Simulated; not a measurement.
# Relaxation around Ge on the Ga site in GaN

Ge on the Ga site in GaN, a crystal with space group P6₃mc: charge state −1, in a supercell of 72 atoms whose total spin moment was set to 2 μB. The atoms were relaxed with r²SCAN.

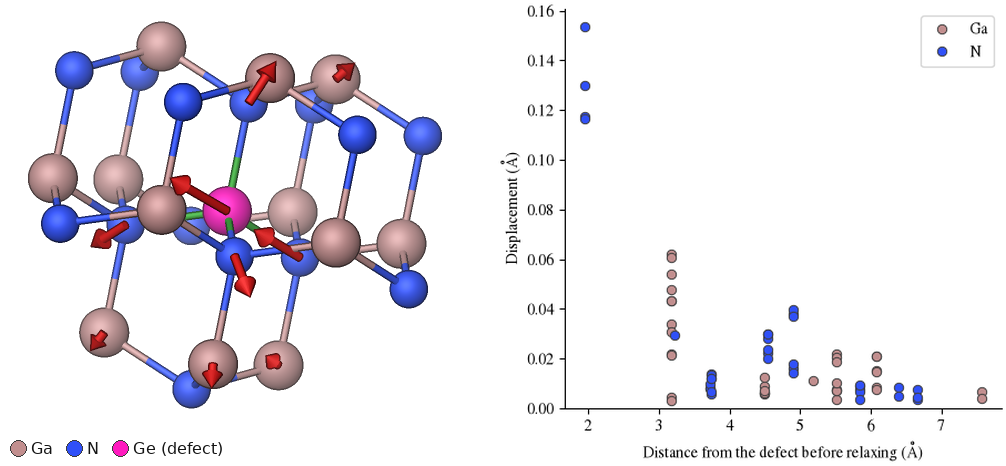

Left: the surroundings of the defect before relaxing, with arrows 8 times as long as the displacements. Right: how far each other atom moves.

The nearest neighbours of the Ge atom are four N. Their distance from it grows from 1.95 to 2.00 Å on average. Ge itself leaves the site's centre by 0.19 Å. The largest displacement of another atom is 0.15 Å; beyond 4.8 Å, half the shortest distance between a defect and its periodic image, no atom moves by more than 0.04 Å.

Run time: 9.3 min on 4 threads of Arm Neoverse V2, shared host (relaxation of atoms, r2SCAN, spin-polarised, Ga35GeN36, 72 atoms, charge -1, k-mesh 1×1×1, cutoff 500 eV).
